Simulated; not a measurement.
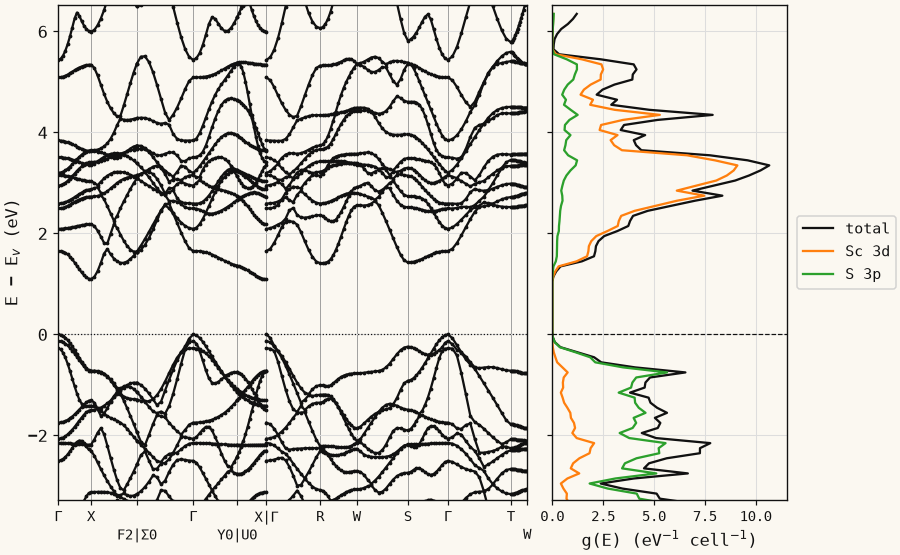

Band structure and density of states. Energies are counted from the top of the valence band. The partial curves are projected on Löwdin-orthogonalised atomic shells.

System: Sc$_{2}$S$_{3}$, space group Immm (No. 71), 5 atoms in the cell.

Method: DFT PBE, scalar-relativistic, plane waves, PAW, no spin polarisation, 10×10×10 k mesh, 420 eV cutoff, Gaussian smearing of 0.02 eV.

> Metal, semiconductor or insulator, and what is the gap?

The material is gapped. The gap along this path is 1.09 eV and indirect, from the valence-band top at Γ to the conduction-band bottom at X; the smallest direct gap is 1.65 eV, at Γ.

> What is the character of the states on either side of the gap?

By projected weight, the top eV of the valence band is S 3p (90 %); the bottom eV of the conduction band is Sc 3d (85 %). The gap is of charge-transfer type, from anion p to metal d states.

The structure is an invented one, so it need not be a known or stable phase.

The PBE single point behind this (5 atoms in its input) took 2.3 min of wall time on one thread of Arm Neoverse V1, with a peak memory of 1.2 GiB. The host was shared, so the time is rough. The program was a development build.
